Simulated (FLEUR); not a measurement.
## Magnetic state of V2O3 (Karelianite) from several starts

Wanted: the moments of V2O3 (Karelianite) and the energy of each order that was tried.

Program: FLEUR MaX-R8.1. Level of theory: PBE with U = 3.2 eV on V d; all-electron FLAPW, Dirac cores, scalar-relativistic bands. Results are calculated unless marked as measured.

## Step 1: Starting point

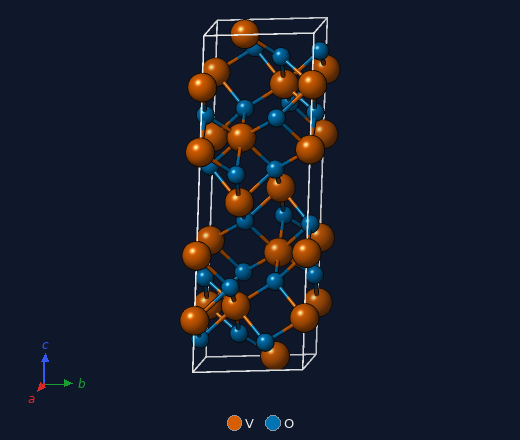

Start, viewed slightly off an axis; vanadium orange, oxygen blue. This picture shows the conventional cell, with its axes. Some periodic images of atoms are drawn too.

Structure file:

```cif
data_structure
_symmetry_space_group_name_H-M 'P 1'
_symmetry_Int_Tables_number 1
_cell_length_a 5.4734
_cell_length_b 5.4734
_cell_length_c 5.4734
_cell_angle_alpha 53.792
_cell_angle_beta 53.792
_cell_angle_gamma 53.792
_cell_volume 99.12
loop_
_atom_site_label
_atom_site_type_symbol
_atom_site_fract_x
_atom_site_fract_y
_atom_site_fract_z
_atom_site_occupancy
V1 V 0.34630 0.34630 0.34630 1
V2 V 0.15370 0.15370 0.15370 1
V3 V 0.65370 0.65370 0.65370 1
V4 V 0.84630 0.84630 0.84630 1
O5 O 0.56500 0.93500 0.25000 1
O6 O 0.25000 0.56500 0.93500 1
O7 O 0.93500 0.25000 0.56500 1
O8 O 0.43500 0.06500 0.75000 1
O9 O 0.75000 0.43500 0.06500 1
O10 O 0.06500 0.75000 0.43500 1
```

## Step 2: Run 1 (ferro ++++)

The parallel start is the test of whether parallel moments hold. A Hubbard U acts on the open shell, since semilocal functionals spread its electrons too much.

inpgen writes inp.xml from crystal.txt; cutoffs, mixing, functional, smearing and local orbitals are then set in the file. The k list default-1 (kpts.xml, not shown) is a Γ-centred 6×6×6 mesh; where the ranks do not divide the number of points, some are split in two of half the weight.

Input file inp.xml:

```
<?xml version="1.0" encoding="UTF-8" standalone="no"?>
<fleurInput fleurInputVersion="0.39">
   <comment>
      V2O3
   </comment>
   <calculationSetup>
      <cutoffs Kmax="4.4" Gmax="13.2" GmaxXC="13.2" numbands="0"/>
      <scfLoop itmax="120" minDistance="0.0001" maxIterBroyd="15" imix="Anderson" alpha="0.05" precondParam="0.0" spinf="2.0" sdNocoIR="T"/>
      <coreElectrons ctail="T" frcor="F" kcrel="0" coretail_lmax="0"/>
      <xcFunctional name="pbe" relativisticCorrections="F"/>
      <magnetism jspins="2"/>
      <soc l_soc="F" theta="0.0" phi="0.0" spav="F"/>
      <expertModes spex="0" secvar="F"/>
      <geometryOptimization l_f="F" forcealpha="1.0" forcemix="BFGS" epsdisp="0.00001" epsforce="0.00001"/>
      <ldaU l_linMix="F" mixParam="0.05" spinf="1.0"/>
   </calculationSetup>
   <cell>
      <bzIntegration valenceElectrons="88.0" mode="hist" fermiSmearingEnergy="0.00183747">
         <kPointListSelection listName="default-1"/>
         <xi:include xmlns:xi="http://www.w3.org/2001/XInclude" href="kpts.xml"> </xi:include>
      </bzIntegration>
      <xi:include xmlns:xi="http://www.w3.org/2001/XInclude" href="sym.xml"> </xi:include>
      <bulkLattice scale="1.0">
         <bravaisMatrix>
            <row-1>    4.6789618844907022     2.7013999035429768     8.8199817321534084</row-1>
            <row-2>   -4.6789618844907022     2.7013999035429768     8.8199817321534084</row-2>
            <row-3>    0.0000000000000000    -5.4027998070670566     8.8199817321534084</row-3>
         </bravaisMatrix>
      </bulkLattice>
   </cell>
   <atomSpecies>
      <species name="Vanadium (2.001" element="V" atomicNumber="23">
         <mtSphere radius="2.31" gridPoints="763" logIncrement="0.016"/>
         <atomicCutoffs lmax="8" lnonsphr="6"/>
         <electronConfig flipSpins="F">
            <coreConfig>(1s1/2) (2s1/2) (2p1/2) (2p3/2)</coreConfig>
            <valenceConfig>(3s1/2) (3p1/2) (3p3/2) (4s1/2) (3d3/2) (3d5/2)</valenceConfig>
            <stateOccupation state="(3d3/2)" spinUp="0.7005" spinDown="0.4995"/>
            <stateOccupation state="(3d5/2)" spinUp="1.8" spinDown="0.0"/>
         </electronConfig>
         <energyParameters s="4" p="4" d="3" f="4"/>
         <ldaU l="2" U="3.2" J="0.0" l_amf="F"/>
         <lo type="SCLO" l="0" n="3" eDeriv="0"/>
         <lo type="SCLO" l="1" n="3" eDeriv="0"/>
      </species>
      <species name="Oxygen (O)" element="O" atomicNumber="8">
         <mtSphere radius="1.31" gridPoints="433" logIncrement="0.024"/>
         <atomicCutoffs lmax="6" lnonsphr="4"/>
         <electronConfig flipSpins="F">
            <coreConfig>(1s1/2)</coreConfig>
            <valenceConfig>(2s1/2) (2p1/2) (2p3/2)</valenceConfig>
            <stateOccupation state="(2p1/2)" spinUp="0.666667" spinDown="0.666667"/>
            <stateOccupation state="(2p3/2)" spinUp="1.333333" spinDown="1.333333"/>
         </electronConfig>
         <energyParameters s="2" p="2" d="3" f="4"/>
      </species>
   </atomSpecies>
   <atomGroups>
      <atomGroup species="Vanadium (2.001">
         <relPos label="                   1">.3463000000 .3463000000 .3463000000</relPos>
         <relPos label="                   2">.1537000000 .1537000000 .1537000000</relPos>
         <relPos label="                   3">-.3463000000 -.3463000000 -.3463000000</relPos>
         <relPos label="                   4">-.1537000000 -.1537000000 -.1537000000</relPos>
         <force calculate="T" relaxXYZ="TTT"/>
      </atomGroup>
      <atomGroup species="Oxygen (O)">
         <relPos label="                   5">-.4350000000 -.0650000000 1.000/4.000</relPos>
         <relPos label="                   6">1.000/4.000 -.4350000000 -.0650000000</relPos>
         <relPos label="                   7">-.0650000000 1.000/4.000 -.4350000000</relPos>
         <relPos label="                   8">.4350000000 .0650000000 -1.000/4.000</relPos>
         <relPos label="                   9">-1.000/4.000 .4350000000 .0650000000</relPos>
         <relPos label="                  10">.0650000000 -1.000/4.000 .4350000000</relPos>
         <force calculate="T" relaxXYZ="TTT"/>
      </atomGroup>
   </atomGroups>
   <output dos="F" band="F" slice="F">
      <bandDOS minEnergy="-.5*Htr" maxEnergy="0.5*Htr" sigma="0.015" storeEVData="T"/>
      <plotting iplot="0" polar="F">
         <plot TwoD="T" vec1="  1.0  0.0  0.0" vec2="  0.0  1.0  0.0" vec3="  0.0  0.0  1.0" zero="  0.0  0.0  0.0" file="plot"/>
      </plotting>
      <moessbauerParams electricFieldGradient="F" isomerShift="F" coreHyperfine="F" valenceHyperfine="F"/>
   </output>
</fleurInput>
```

Input file crystal.txt:

```
V2O3
&input film=F cartesian=F /
2.47599999999  1.42951926651  4.66733333330
-2.47599999999  1.42951926651  4.66733333330
0.00000000000  -2.85903853301  4.66733333330
1.8897261246
1.0 1.0 1.0

10
23 0.34630000000  0.34630000000  0.34630000000 : 2.001
23 0.15370000000  0.15370000000  0.15370000000 : 2.001
23 0.65370000000  0.65370000000  0.65370000000 : 2.001
23 0.84630000000  0.84630000000  0.84630000000 : 2.001
8 0.56500000000  0.93500000000  0.25000000000
8 0.25000000000  0.56500000000  0.93500000000
8 0.93500000000  0.25000000000  0.56500000000
8 0.43500000000  0.06500000000  0.75000000000
8 0.75000000000  0.43500000000  0.06500000000
8 0.06500000000  0.75000000000  0.43500000000

&kpt div1=6 div2=6 div3=6 gamma=T /
```

Launch:

```bash
$ OMP_NUM_THREADS=1 inpgen -f crystal.txt > inpgen.log  # inp.xml is then edited as shown
$ OMP_NUM_THREADS=1 mpirun -n 4 fleur_MPI > fleur.log
```

The log of the run:

```text
Welcome to FLEUR        (www.flapw.de)
      MaX-Release 8.1          (www.max-centre.eu)

 ========== k-point set info ==========
 Selected k-point list: default-1
 k-point list type: mesh
 6 x 6 x 6
 Number of k points: 32

 ------------Calculation Setup---------------------------
 Number of MPI-tasks      :            4
 Number of PE/node        :            4
 Number of OMP-threads    :            1
 k-points in parallel     :            4
 pe's per k-point         :            1
 No of k-point loops      :            8
 Eigenvalue solver        :       lapack
 Number of basis functions:         1044
 Approximate size of matrices (H+S) per k-point:         0.016 GB
 --------------------------------------------------------
 no density matrix found ... skipping LDA+U
 Reset of history
 Iteration:     1   Distance:      29.24241445 me/bohr^3
 Iteration:     2   Distance:      27.27019036 me/bohr^3
 Iteration:     3   Distance:      23.44993085 me/bohr^3
 Iteration:     4   Distance:      12.80827731 me/bohr^3
 Iteration:     5   Distance:      18.25161800 me/bohr^3
 Iteration:     6   Distance:      12.59776361 me/bohr^3
 Iteration:     7   Distance:       3.35087112 me/bohr^3
 Iteration:     8   Distance:       2.63739062 me/bohr^3
 Iteration:     9   Distance:       2.49215765 me/bohr^3
 Iteration:    10   Distance:       0.84408227 me/bohr^3
 Iteration:    11   Distance:       0.98950660 me/bohr^3
 Iteration:    12   Distance:       0.40723693 me/bohr^3
 Iteration:    13   Distance:       0.40498273 me/bohr^3
 Iteration:    14   Distance:       0.13653228 me/bohr^3
 Iteration:    15   Distance:       0.06832195 me/bohr^3
 Iteration:    16   Distance:       0.03897429 me/bohr^3
 Iteration:    17   Distance:       0.03713003 me/bohr^3
 Iteration:    18   Distance:       0.01759178 me/bohr^3
 Iteration:    19   Distance:       0.00923811 me/bohr^3
 Iteration:    20   Distance:       0.00500494 me/bohr^3
 Iteration:    21   Distance:       0.00666640 me/bohr^3
 Iteration:    22   Distance:       0.00114830 me/bohr^3
 Iteration:    23   Distance:       0.00108278 me/bohr^3
 Iteration:    24   Distance:       0.00047513 me/bohr^3
 Iteration:    25   Distance:       0.00041249 me/bohr^3
 Iteration:    26   Distance:       0.00015193 me/bohr^3
 Iteration:    27   Distance:       0.00012004 me/bohr^3
 Iteration:    28   Distance:       0.00003798 me/bohr^3

 ********************************************************************
 Run finished successfully
 Stop message:
   all done
 ********************************************************************

--- out.xml (last complete iteration) ---
<iteration numberForCurrentRun="   28" overallNumber="   28">
         [... left out ...]
         <bandgap value="0.0376060240" units="eV"/>
         <sumValenceSingleParticleEnergies value="-37.8071967436" units="Htr"/>
         <FermiEnergy value="0.3489949026" units="Htr"/>
         <valenceDensity>
            <mtCharges spin="1">
               <mtCharge atomType="1" total="6.6969099" s="1.1183248" p="3.1542053" d="2.3510550" f="0.0537196"/>
               <mtCharge atomType="2" total="2.0900705" s="0.6429888" p="1.4432277" d="0.0034034" f="0.0003823"/>
            </mtCharges>
            <mtCharges spin="2">
               <mtCharge atomType="1" total="4.8148435" s="1.1055885" p="3.1398970" d="0.4982967" f="0.0509094"/>
               <mtCharge atomType="2" total="2.1030378" s="0.6453938" p="1.4564600" d="0.0009949" f="0.0001536"/>
            </mtCharges>
            <spinDependentCharge spin="1" total="48.0000000" interstitial="8.6719372" mtSpheres="39.3280628"/>
            <spinDependentCharge spin="2" total="40.0000000" interstitial="8.1223991" mtSpheres="31.8776009"/>
            <totalCharge value="88.0000000000"/>
         </valenceDensity>
         [... left out ...]
         <allElectronCharges>
            <spinDependentCharge spin="1" total="74.0000000" interstitial="8.6719464" mtSpheres="65.3280536"/>
            <spinDependentCharge spin="2" total="66.0000000" interstitial="8.1224082" mtSpheres="57.8775918"/>
            <totalCharge value="139.9999999912"/>
         </allElectronCharges>
         <magneticMomentsInMTSpheres units="muBohr">
            <globalMagMoment atomType="1" vec="0.00000   0.00000   1.88207"/>
            <localMagMoment atomType="1" vec="0.00000   0.00000   1.88207"/>
            <globalMagMoment atomType="2" vec="0.00000   0.00000  -0.01297"/>
            <localMagMoment atomType="2" vec="0.00000   0.00000  -0.01297"/>
         </magneticMomentsInMTSpheres>
         <moessbauerParams unitsHFF="kG" unitsIS="e/bohr^3" unitsEFG="Htr/bohr^2">
         </moessbauerParams>
         <totalEnergy value="    -4248.7868258159" units="Htr">
            <sumOfEigenvalues value="    -2433.0056240438">
               <coreElectrons value="-2395.1984273001"/>
               <valenceElectrons value="-37.8071967436"/>
            </sumOfEigenvalues>
            <densityCoulombPotentialIntegral value="-6419.2497133717"/>
            <densityEffectivePotentialIntegral value="-6721.1877287390"/>
            <chargeDenXCDenIntegral value="-233.3050862113"/>
            <FockExchangeEnergyValence value="0.0000000000"/>
            <FockExchangeEnergyCore value="0.0000000000"/>
            <atomTypeDependentContributions atomType="1">
               <electronNucleiInteractionDifferentMTs value="4504.8571641346"/>
               <MadelungTerm value="-41.0576980828"/>
            </atomTypeDependentContributions>
            <atomTypeDependentContributions atomType="2">
               <electronNucleiInteractionDifferentMTs value="512.8537900270"/>
               <MadelungTerm value="-35.6780335170"/>
            </atomTypeDependentContributions>
            <dftUCorrection value="-0.4076981474"/>
            <tkbTimesEntropy value="0.0001746578"/>
            <freeEnergy value="-4248.7870004737"/>
            <extrapolationTo0K value="-4248.7869131448"/>
         </totalEnergy>
         <ldaUDensityMatrix>
            <densityMatrixFor spin="1" atomType="1" uIndex="1" l="2" U="3.20000000" J="0.00000000">
               (+0.59679,+0.00000) (+0.00000,+0.00000) (+0.00000,+0.00000) (-0.31691,-0.04915) (+0.00000,+0.00000)
               (+0.00000,+0.00000) (+0.51102,+0.00000) (+0.00000,+0.00000) (+0.00000,+0.00000) (+0.31691,+0.04915)
               (+0.00000,+0.00000) (+0.00000,+0.00000) (+0.13543,+0.00000) (+0.00000,+0.00000) (+0.00000,+0.00000)
               (-0.31691,+0.04915) (+0.00000,+0.00000) (+0.00000,+0.00000) (+0.51102,+0.00000) (+0.00000,+0.00000)
               (+0.00000,+0.00000) (+0.31691,-0.04915) (+0.00000,+0.00000) (+0.00000,+0.00000) (+0.59679,+0.00000)
            </densityMatrixFor>
            <densityMatrixFor spin="2" atomType="1" uIndex="1" l="2" U="3.20000000" J="0.00000000">
               (+0.08719,+0.00000) (+0.00000,+0.00000) (+0.00000,+0.00000) (+0.06237,+0.00804) (+0.00000,+0.00000)
               (+0.00000,+0.00000) (+0.13079,+0.00000) (+0.00000,+0.00000) (+0.00000,+0.00000) (-0.06237,-0.00804)
               (+0.00000,+0.00000) (+0.00000,+0.00000) (+0.06234,+0.00000) (+0.00000,+0.00000) (+0.00000,+0.00000)
               (+0.06237,-0.00804) (+0.00000,+0.00000) (+0.00000,+0.00000) (+0.13079,+0.00000) (+0.00000,+0.00000)
               (+0.00000,+0.00000) (-0.06237,+0.00804) (+0.00000,+0.00000) (+0.00000,+0.00000) (+0.08719,+0.00000)
            </densityMatrixFor>
         </ldaUDensityMatrix>
         <ldaUDensityMatrixConvergence>
            <distance spin="1" distance="0.000004"/>
            <distance spin="2" distance="0.000000"/>
         </ldaUDensityMatrixConvergence>
         <densityConvergence units="me/bohr^3">
            <chargeDensity spin="1" distance="0.0000351302"/>
            <chargeDensity spin="2" distance="0.0000082414"/>
            <overallChargeDensity distance="0.0000340805"/>
            <spinDensity distance="0.0000379819"/>
         </densityConvergence>
      </iteration>
```

Wall time 5 min (4 MPI ranks of Intel Xeon Platinum 8488C (Sapphire Rapids), shared host); peak memory 0.46 GiB.

Spin moment in the muffin-tin sphere by atom:

```
atom  spin moment in the muffin-tin sphere (μB)
  V1                                       1.88
  V2                                       1.88
  V3                                       1.88
  V4                                       1.88
  O5                                      -0.01
  O6                                      -0.01
  O7                                      -0.01
  O8                                      -0.01
  O9                                      -0.01
 O10                                      -0.01
```

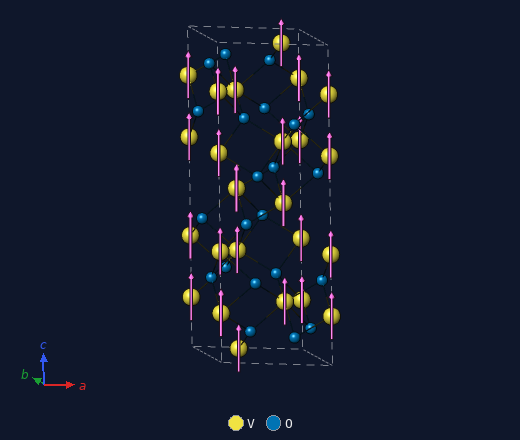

Spin moment in the muffin-tin sphere as arrows, the longest 1.88 μB. Up and down stand for the sign. Arrows give size and sign along the axis of quantisation, drawn up and down the page. Some periodic images of atoms are drawn too.

This step gave:

```yaml
free_energy: -115615.3841 eV
program_s_band_gap_on_this_mesh_in_a_metal_only_a_level_spacing: 0.03761 eV
magnetization: 8 μB
final_state: ferromagnetic
```

After 28 cycles the largest moment stands at 1.88 μB.

(Part 1 of 3 ends here.)

[Logs and program files are shortened in this print: banners, set-up blocks, solver, clock and traceback lines can be left out without a mark of their own.]

[Logs are printed without paths, hosts, clocks, repeated set-up lines and the standing remarks that a program may print on its own settings, such as how far it seeks lower states.]

[Hosts, paths, dates, database ids (printed as entryN), source tags and the programs' standing remarks are cut or masked in the printed files.]

[Where a cell is said to come from a database of computed structures, the database is the Materials Project.]
